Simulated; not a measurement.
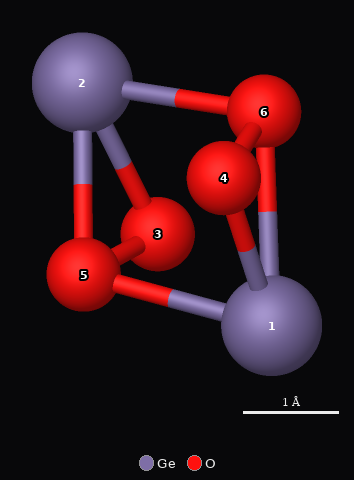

*The input geometry (ball-and-stick view, seen at an oblique angle; atoms are numbered from 1 in the order of the input). Sticks mark near contacts.*

## Ge$_{2}$O$_{4}$ (charge +1): geometry relaxation

- system: Ge$_{2}$O$_{4}$, charge +1, multiplicity 2
- method: UKS PBE-D4/def2-SVP

The geometry: GFN2-xTB start. Figures and captions count atoms from 1; the log counts them from 0 in places.

**Input file**
```yaml
crystal:
  periodic: [false, false, false]
  atoms:
    - {symbol: Ge, position_ang: [-0.977450, 1.213240, 0.619400]}
    - {symbol: Ge, position_ang: [0.889460, -1.384630, -0.528610]}
    - {symbol: O, position_ang: [-0.431590, -1.056510, 0.833560]}
    - {symbol: O, position_ang: [0.394460, 1.294610, -0.735330]}
    - {symbol: O, position_ang: [-1.033700, -0.713190, -0.370910]}
    - {symbol: O, position_ang: [1.158820, 0.646490, 0.181900]}
basis:
  gaussian: {orbitals: def2-SVP}
total_charge: 1
magnetization: {spin_polarized: true, initial_magnetization: 1}
hamiltonian: {xc: pbe, dispersion: d4}
scf: {lower_state_search: "off"}
output: {orbitals: {seedname: orbitals}}
relax: {f_tol: 0.02, max_steps: 100}
```

Hardware: 4 threads of Arm Neoverse V2, 23 GiB of memory available, shared host.

Launched with:
```bash
dft run in.yaml --threads 4 --pin off --events-out ev --progress --plain --max-ram 4787MiB
```

**The program's output**
```
Functional definition: PBE
  name "PBE"
  cite "Perdew, Burke & Ernzerhof, Phys. Rev. Lett. 77, 3865 (1996) doi:10.1103/PhysRevLett.77.3865"
  parent pbe
  parameter kappa = 0.804
  parameter beta = 0.06672455060314922
  exchange = pbe_x(kappa = kappa, mu = beta*pi^2/3)
  correlation = pbe_c(beta = beta)
these checks for a lower state are left out or cut short: stability, starts, cluster_reference, orbital_swaps, neighbouring_geometries, increment
1274 factors; their error is unknown
mean field evaluation 1: about -121136.1086 eV, gradient 7.8e1 eV
mean field evaluation 2: about -120786.5204 eV, gradient 2.4e2 eV
mean field evaluation 4: about -121096.5190 eV, gradient 1.1e2 eV
mean field evaluation 8: about -121167.1121 eV, gradient 4.3e0 eV
mean field evaluation 16: about -121167.0989 eV, gradient 1.0e-2 eV
mean field -121167.09888299 eV, -4452.8087539405 hartree, gradient 2.2e-6 eV, S^2 0.756016; 0 other end points of the search recorded, 0 dependent functions left out
the calculation of the forces begins
reference -121167.09891692 eV, -4452.8087551874 hartree; 48, 47 occupied and 72, 73 virtual orbitals, 1274 factors
relax step   1: F+E_penalty+E_count = -121167.32114529 eV  Δ(F+E_penalty+E_count) = +0.000e0 eV  max|allowed force component| = 2.014e0 eV/Å  Δτ_max = 0.0000 Å  (24 SCF iters, accepted)
these checks for a lower state are left out or cut short: stability, starts, cluster_reference, orbital_swaps, neighbouring_geometries, increment
1274 factors; their error is unknown
mean field evaluation 32: about -121167.2579 eV, gradient 7.3e-3 eV
mean field -121167.25789515 eV, -4452.8145975295 hartree, gradient 1.8e-6 eV, S^2 0.755985; 0 other end points of the search recorded, 0 dependent functions left out
the calculation of the forces begins
reference -121167.25792862 eV, -4452.8145987595 hartree; 48, 47 occupied and 72, 73 virtual orbitals, 1274 factors
relax step   2: F+E_penalty+E_count = -121167.47901982 eV  Δ(F+E_penalty+E_count) = -1.579e-1 eV  max|allowed force component| = 8.733e-1 eV/Å  Δτ_max = 0.1082 Å  (29 SCF iters, accepted)
these checks for a lower state are left out or cut short: stability, starts, cluster_reference, orbital_swaps, neighbouring_geometries, increment
1274 factors; their error is unknown
mean field -121167.32760907 eV, -4452.8171594690 hartree, gradient 3.7e-6 eV, S^2 0.755644; 0 other end points of the search recorded, 0 dependent functions left out
the calculation of the forces begins
reference -121167.32764255 eV, -4452.8171606992 hartree; 48, 47 occupied and 72, 73 virtual orbitals, 1274 factors
relax step   3: F+E_penalty+E_count = -121167.54858572 eV  Δ(F+E_penalty+E_count) = -6.957e-2 eV  max|allowed force component| = 2.012e-1 eV/Å  Δτ_max = 0.0612 Å  (26 SCF iters, accepted)
these checks for a lower state are left out or cut short: stability, starts, cluster_reference, orbital_swaps, neighbouring_geometries, increment
1274 factors; their error is unknown
mean field -121167.33922544 eV, -4452.8175863626 hartree, gradient 1.3e-6 eV, S^2 0.755609; 0 other end points of the search recorded, 0 dependent functions left out
the calculation of the forces begins
reference -121167.33925894 eV, -4452.8175875938 hartree; 48, 47 occupied and 72, 73 virtual orbitals, 1274 factors
relax step   4: F+E_penalty+E_count = -121167.56057833 eV  Δ(F+E_penalty+E_count) = -1.199e-2 eV  max|allowed force component| = 1.670e-1 eV/Å  Δτ_max = 0.0333 Å  (26 SCF iters, accepted)
these checks for a lower state are left out or cut short: stability, starts, cluster_reference, orbital_swaps, neighbouring_geometries, increment
1274 factors; their error is unknown
mean field -121167.34447315 eV, -4452.8177792123 hartree, gradient 8.2e-7 eV, S^2 0.755534; 0 other end points of the search recorded, 0 dependent functions left out
the calculation of the forces begins
reference -121167.34450670 eV, -4452.8177804454 hartree; 48, 47 occupied and 72, 73 virtual orbitals, 1274 factors
relax step   5: F+E_penalty+E_count = -121167.56561328 eV  Δ(F+E_penalty+E_count) = -5.035e-3 eV  max|allowed force component| = 1.645e-1 eV/Å  Δτ_max = 0.0288 Å  (26 SCF iters, accepted)
these checks for a lower state are left out or cut short: stability, starts, cluster_reference, orbital_swaps, neighbouring_geometries, increment
1274 factors; their error is unknown
mean field evaluation 64: about -121167.3474 eV, gradient 2.8e-6 eV
mean field -121167.34744593 eV, -4452.8178884599 hartree, gradient 2.8e-6 eV, S^2 0.755793; 0 other end points of the search recorded, 0 dependent functions left out
the calculation of the forces begins
reference -121167.34747955 eV, -4452.8178896955 hartree; 48, 47 occupied and 72, 73 virtual orbitals, 1274 factors
relax step   6: F+E_penalty+E_count = -121167.56916309 eV  Δ(F+E_penalty+E_count) = -3.550e-3 eV  max|allowed force component| = 1.924e-1 eV/Å  Δτ_max = 0.0275 Å  (25 SCF iters, accepted)
these checks for a lower state are left out or cut short: stability, starts, cluster_reference, orbital_swaps, neighbouring_geometries, increment
1274 factors; their error is unknown
mean field -121167.35080882 eV, -4452.8180120440 hartree, gradient 1.8e-6 eV, S^2 0.755805; 0 other end points of the search recorded, 0 dependent functions left out
the calculation of the forces begins
reference -121167.35084248 eV, -4452.8180132810 hartree; 48, 47 occupied and 72, 73 virtual orbitals, 1274 factors
relax step   7: F+E_penalty+E_count = -121167.57245779 eV  Δ(F+E_penalty+E_count) = -3.295e-3 eV  max|allowed force component| = 1.275e-1 eV/Å  Δτ_max = 0.0168 Å  (25 SCF iters, accepted)
these checks for a lower state are left out or cut short: stability, starts, cluster_reference, orbital_swaps, neighbouring_geometries, increment
1274 factors; their error is unknown
mean field -121167.33873056 eV, -4452.8175681759 hartree, gradient 7.0e-6 eV, S^2 0.756023; 0 other end points of the search recorded, 0 dependent functions left out
the calculation of the forces begins
reference -121167.33876438 eV, -4452.8175694190 hartree; 48, 47 occupied and 72, 73 virtual orbitals, 1274 factors
relax step   8: F+E_penalty+E_count = -121167.56111989 eV  Δ(F+E_penalty+E_count) = +1.134e-2 eV  max|allowed force component| = 3.425e-1 eV/Å  Δτ_max = 0.0610 Å  (26 SCF iters, rejected (line search))
these checks for a lower state are left out or cut short: stability, starts, cluster_reference, orbital_swaps, neighbouring_geometries, increment
1274 factors; their error is unknown
mean field -121167.35417465 eV, -4452.8181357358 hartree, gradient 1.3e-6 eV, S^2 0.755915; 0 other end points of the search recorded, 0 dependent functions left out
the calculation of the forces begins
reference -121167.35420839 eV, -4452.8181369759 hartree; 48, 47 occupied and 72, 73 virtual orbitals, 1274 factors
relax step   9: F+E_penalty+E_count = -121167.57598114 eV  Δ(F+E_penalty+E_count) = -3.523e-3 eV  max|allowed force component| = 5.638e-2 eV/Å  Δτ_max = 0.0296 Å  (26 SCF iters, accepted)
these checks for a lower state are left out or cut short: stability, starts, cluster_reference, orbital_swaps, neighbouring_geometries, increment
1274 factors; their error is unknown
mean field -121167.35460607 eV, -4452.8181515902 hartree, gradient 2.3e-6 eV, S^2 0.755898; 0 other end points of the search recorded, 0 dependent functions left out
the calculation of the forces begins
reference -121167.35463985 eV, -4452.8181528316 hartree; 48, 47 occupied and 72, 73 virtual orbitals, 1274 factors
relax step  10: F+E_penalty+E_count = -121167.57649903 eV  Δ(F+E_penalty+E_count) = -5.179e-4 eV  max|allowed force component| = 3.675e-2 eV/Å  Δτ_max = 0.0145 Å  (25 SCF iters, accepted)
these checks for a lower state are left out or cut short: stability, starts, cluster_reference, orbital_swaps, neighbouring_geometries, increment
1274 factors; their error is unknown
mean field evaluation 96: about -121167.3544 eV, gradient 1.2e-5 eV
mean field -121167.35438713 eV, -4452.8181435443 hartree, gradient 2.2e-6 eV, S^2 0.755869; 0 other end points of the search recorded, 0 dependent functions left out
the calculation of the forces begins
reference -121167.35442087 eV, -4452.8181447842 hartree; 48, 47 occupied and 72, 73 virtual orbitals, 1274 factors
relax step  11: F+E_penalty+E_count = -121167.57626751 eV  Δ(F+E_penalty+E_count) = +2.315e-4 eV  max|allowed force component| = 5.536e-2 eV/Å  Δτ_max = 0.0077 Å  (25 SCF iters, rejected (line search))
these checks for a lower state are left out or cut short: stability, starts, cluster_reference, orbital_swaps, neighbouring_geometries, increment
1274 factors; their error is unknown
mean field -121167.35481384 eV, -4452.8181592259 hartree, gradient 1.6e-6 eV, S^2 0.755931; 0 other end points of the search recorded, 0 dependent functions left out
the calculation of the forces begins
reference -121167.35484760 eV, -4452.8181604662 hartree; 48, 47 occupied and 72, 73 virtual orbitals, 1274 factors
relax step  12: F+E_penalty+E_count = -121167.57667057 eV  Δ(F+E_penalty+E_count) = -1.715e-4 eV  max|allowed force component| = 1.566e-2 eV/Å  Δτ_max = 0.0037 Å  (25 SCF iters, accepted)
```

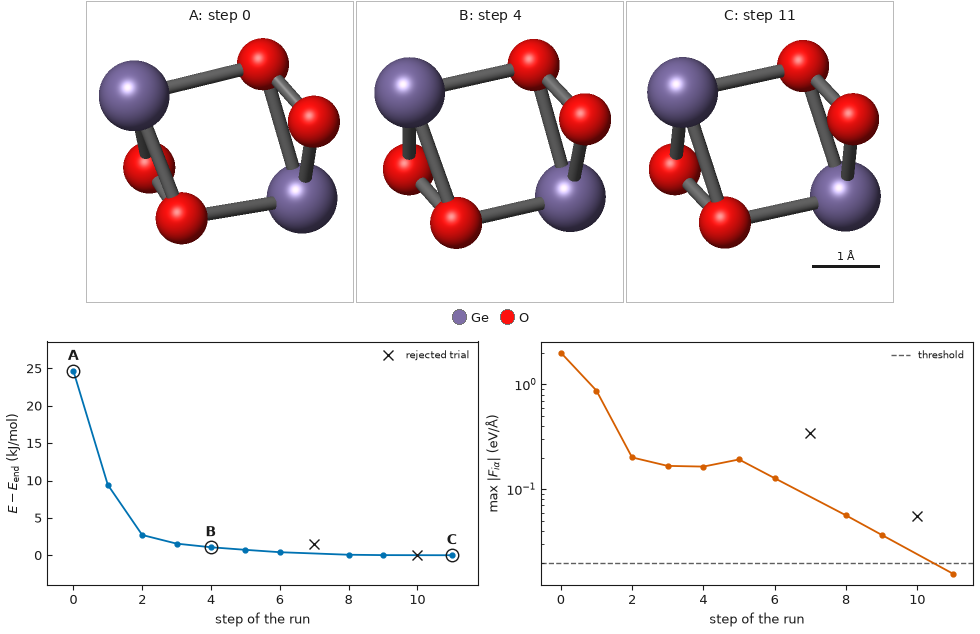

*Frames of the relaxation (ball-and-stick view, seen at a tilt) above the curves, on which the letters mark them (the first geometry is step 0 here and step 1 in the log).*

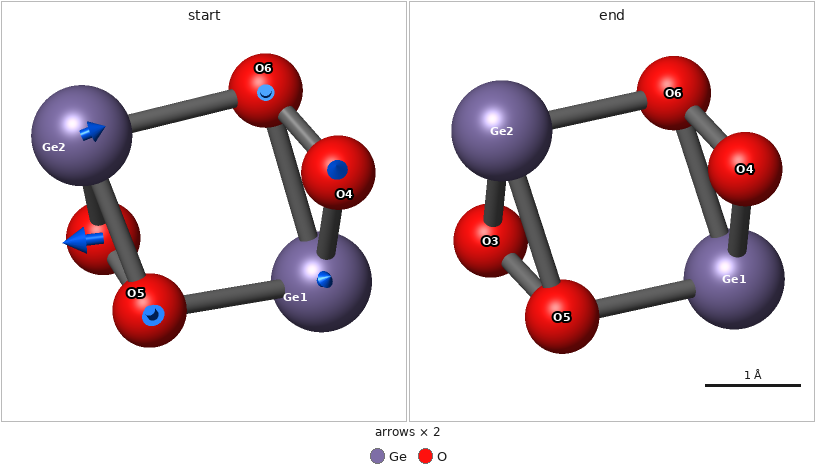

*Before (left) and after (right) the relaxation, at one scale (ball-and-stick view, seen at a tilt). The blue arrows give the displacements, magnified 2 times.*

The energy falls by 24.7 kJ/mol in 11 geometry steps. The largest force component goes from 2 to 0.016 eV/Å. The line search rejected the trial steps at points 7, 10 (counted from 0) and went back. The largest move after the best rigid fit is that of O3, 0.22 Å. By element the largest moves are O 0.22 Å, Ge 0.14 Å. Among the contacts that change: Ge2–O5 2.043 → 2.165 Å, Ge1–O6 2.253 → 2.165 Å, Ge1–O5 2.167 → 2.085 Å, O4–O6 1.359 → 1.426 Å. Among the angles that change: Ge1–O5–O3 79.2° → 93.4°, Ge1–O4–O6 84.6° → 77.5°, O3–Ge2–O6 72.2° → 78.1°. (Atoms are counted from 1 in the order of the input.)

```
Total energy: -121167.57670432 eV, -4452.8263135503 hartree
Atom 0 at    -0.938990     1.259385     0.549180 Å, force     0.008938    -0.010893    -0.005938 eV/Å
Atom 1 at     0.938468    -1.258993    -0.549919 Å, force    -0.010045     0.007690     0.007291 eV/Å
Atom 2 at    -0.450891    -1.273401     0.839915 Å, force    -0.002386     0.011160    -0.015656 eV/Å
Atom 3 at     0.451878     1.272734    -0.839682 Å, force    -0.006140    -0.001998     0.002735 eV/Å
Atom 4 at    -1.120029    -0.654569    -0.258040 Å, force     0.013224    -0.001464     0.010905 eV/Å
Atom 5 at     1.119563     0.654855     0.258557 Å, force    -0.003591    -0.004494     0.000664 eV/Å
Dipole moment:    -0.000012     0.000530    -0.000389 e Å
Checks for a lower state left out: stability, starts, cluster_reference, orbital_swaps, neighbouring_geometries, increment
```

**Trajectory as extended XYZ (Å, eV, eV/Å), 12 frames, from step=1 to step=12**
```
6
Properties=species:S:1:pos:R:3:forces:R:3 step=1 energy=-121167.32114
Ge   -0.9775    1.2132    0.6194   -0.0530  -0.2557  -0.0926
Ge    0.8895   -1.3846   -0.5286    0.7895   0.2528  -0.1040
O    -0.4316   -1.0565    0.8336    0.3024  -0.9882   2.0137
O     0.3945    1.2946   -0.7353   -0.4373   0.9753  -1.2087
O    -1.0337   -0.7132   -0.3709   -1.4660   0.7951  -1.3123
O     1.1588    0.6465    0.1819    0.8644  -0.7793   0.7039
6
Properties=species:S:1:pos:R:3:forces:R:3 step=2 energy=-121167.47902
Ge   -0.9516    1.1822    0.5961   -0.1636  -0.1195   0.0975
Ge    0.8918   -1.3442   -0.5014    0.4959   0.0309  -0.1250
O    -0.4814   -1.1474    0.8644    0.3411  -0.3815   0.8733
O     0.4279    1.3655   -0.7593   -0.1587   0.2752  -0.7395
O    -1.0804   -0.7268   -0.3528   -0.6157   0.7160  -0.6024
O     1.1938    0.6708    0.1530    0.1009  -0.5210   0.4960
6
Properties=species:S:1:pos:R:3:forces:R:3 step=3 energy=-121167.54859
Ge   -0.9573    1.1742    0.5929   -0.0337   0.0261   0.0689
Ge    0.9236   -1.3188   -0.5017    0.0065  -0.0297  -0.0054
O    -0.4790   -1.1867    0.8756    0.1263  -0.0168  -0.1250
O     0.4368    1.3544   -0.7942    0.0369  -0.0878  -0.1940
O    -1.0937   -0.6693   -0.3362   -0.0887   0.0721   0.0543
O     1.1698    0.6462    0.1636   -0.0474   0.0362   0.2012
6
Properties=species:S:1:pos:R:3:forces:R:3 step=4 energy=-121167.56058
Ge   -0.9596    1.1791    0.5955    0.0808   0.0283  -0.0434
Ge    0.9296   -1.3107   -0.5068   -0.0271   0.0239  -0.0152
O    -0.4644   -1.1967    0.8649   -0.0250   0.0205  -0.1670
O     0.4437    1.3285   -0.8139    0.0203  -0.0988   0.0332
O    -1.1090   -0.6526   -0.3267    0.0661  -0.0430   0.1598
O     1.1597    0.6524    0.1871   -0.1150   0.0691   0.0327
6
Properties=species:S:1:pos:R:3:forces:R:3 step=5 energy=-121167.56561
Ge   -0.9486    1.1863    0.5901   -0.0322   0.1330   0.0297
Ge    0.9313   -1.2993   -0.5130    0.0086  -0.0007  -0.0465
O    -0.4558   -1.2104    0.8559   -0.1110   0.0148  -0.1442
O     0.4455    1.3054   -0.8270    0.0408  -0.0157  -0.0061
O    -1.1153   -0.6417   -0.3153    0.1076  -0.1553   0.1645
O     1.1429    0.6596    0.2093   -0.0138   0.0240   0.0026
6
Properties=species:S:1:pos:R:3:forces:R:3 step=6 energy=-121167.56916
Ge   -0.9444    1.2133    0.5872    0.0646  -0.0172  -0.1278
Ge    0.9350   -1.2953   -0.5238   -0.0644   0.0895   0.0283
O    -0.4508   -1.2341    0.8477   -0.0934   0.0299  -0.1480
O     0.4520    1.2903   -0.8398   -0.0694   0.0383   0.0658
O    -1.1179   -0.6426   -0.3005    0.1347  -0.0775   0.1923
O     1.1261    0.6684    0.2292    0.0279  -0.0629  -0.0105
6
Properties=species:S:1:pos:R:3:forces:R:3 step=7 energy=-121167.57246
Ge   -0.9394    1.2252    0.5764    0.0094   0.0106  -0.0764
Ge    0.9308   -1.2858   -0.5278    0.0167   0.0125  -0.0347
O    -0.4501   -1.2508    0.8455   -0.0936   0.0376  -0.0687
O     0.4551    1.2897   -0.8416   -0.0772   0.0423   0.0147
O    -1.1158   -0.6462   -0.2886    0.0759  -0.0518   0.1275
O     1.1194    0.6679    0.2360    0.0688  -0.0513   0.0375
6
Properties=species:S:1:pos:R:3:forces:R:3 step=8 energy=-121167.56112 accepted=F
Ge   -0.9622    1.2370    0.5587    0.0677   0.0455  -0.0362
Ge    0.9615   -1.2421   -0.5549   -0.0642  -0.0338   0.0337
O    -0.4512   -1.2273    0.8263    0.2249  -0.2763   0.3425
O     0.4502    1.2311   -0.8256   -0.2255   0.2751  -0.3359
O    -1.1415   -0.6419   -0.2553   -0.1839   0.1383  -0.3418
O     1.1431    0.6432    0.2508    0.1810  -0.1489   0.3378
6
Properties=species:S:1:pos:R:3:forces:R:3 step=9 energy=-121167.57598
Ge   -0.9412    1.2454    0.5549   -0.0147   0.0409   0.0163
Ge    0.9359   -1.2713   -0.5439   -0.0150   0.0338   0.0129
O    -0.4495   -1.2649    0.8412    0.0010  -0.0055   0.0003
O     0.4542    1.2804   -0.8375   -0.0312   0.0194  -0.0466
O    -1.1193   -0.6496   -0.2650    0.0166  -0.0321  -0.0173
O     1.1198    0.6600    0.2503    0.0433  -0.0564   0.0344
6
Properties=species:S:1:pos:R:3:forces:R:3 step=10 energy=-121167.57650
Ge   -0.9422    1.2588    0.5493    0.0177  -0.0076   0.0009
Ge    0.9383   -1.2605   -0.5484    0.0215  -0.0095  -0.0261
O    -0.4486   -1.2709    0.8383   -0.0173  -0.0064   0.0367
O     0.4509    1.2719   -0.8373   -0.0087   0.0173  -0.0254
O    -1.1184   -0.6515   -0.2582   -0.0236  -0.0055  -0.0166
O     1.1200    0.6523    0.2563    0.0103   0.0117   0.0304
6
Properties=species:S:1:pos:R:3:forces:R:3 step=11 energy=-121167.57627 accepted=F
Ge   -0.9376    1.2551    0.5501   -0.0208   0.0116   0.0178
Ge    0.9382   -1.2549   -0.5494    0.0217  -0.0083  -0.0190
O    -0.4502   -1.2683    0.8391   -0.0423   0.0142  -0.0195
O     0.4493    1.2670   -0.8400    0.0478  -0.0130   0.0268
O    -1.1245   -0.6548   -0.2610    0.0488  -0.0127   0.0471
O     1.1247    0.6558    0.2612   -0.0554   0.0082  -0.0530
6
Properties=species:S:1:pos:R:3:forces:R:3 step=12 energy=-121167.57667
Ge   -0.9390    1.2594    0.5492    0.0089  -0.0109  -0.0059
Ge    0.9385   -1.2590   -0.5499   -0.0100   0.0077   0.0073
O    -0.4509   -1.2734    0.8399   -0.0024   0.0112  -0.0157
O     0.4519    1.2727   -0.8397   -0.0061  -0.0020   0.0027
O    -1.1200   -0.6546   -0.2580    0.0132  -0.0015   0.0109
O     1.1196    0.6549    0.2586   -0.0036  -0.0045   0.0007
```

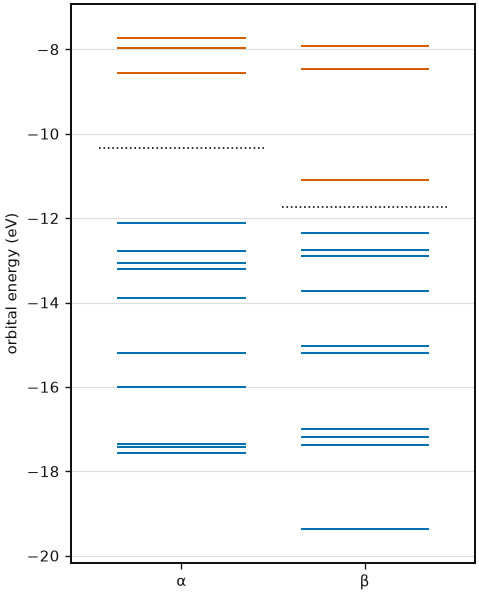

*Orbital energies near the frontier for α and β spins; the dotted line parts filled from empty levels, and levels within 0.02 eV of each other stand side by side.*

α: highest filled −12.11 eV, lowest empty −8.56 eV, 3.55 eV apart; β: highest filled −12.36 eV, lowest empty −11.10 eV, 1.26 eV apart.

**Results in brief**

```tsv
quantity	value
outcome	converged
total energy	−121167.5767 eV
mean-field energy	−121167.3548 eV
dispersion energy	−0.2219 eV
⟨S²⟩	0.756
HOMO (either spin)	−12.11 eV
LUMO (either spin)	−11.10 eV
largest force (length of the vector) at the end	0.019 eV/Å
wall time	18 s (CPU time 66 s)
peak memory	0.19 GiB
```
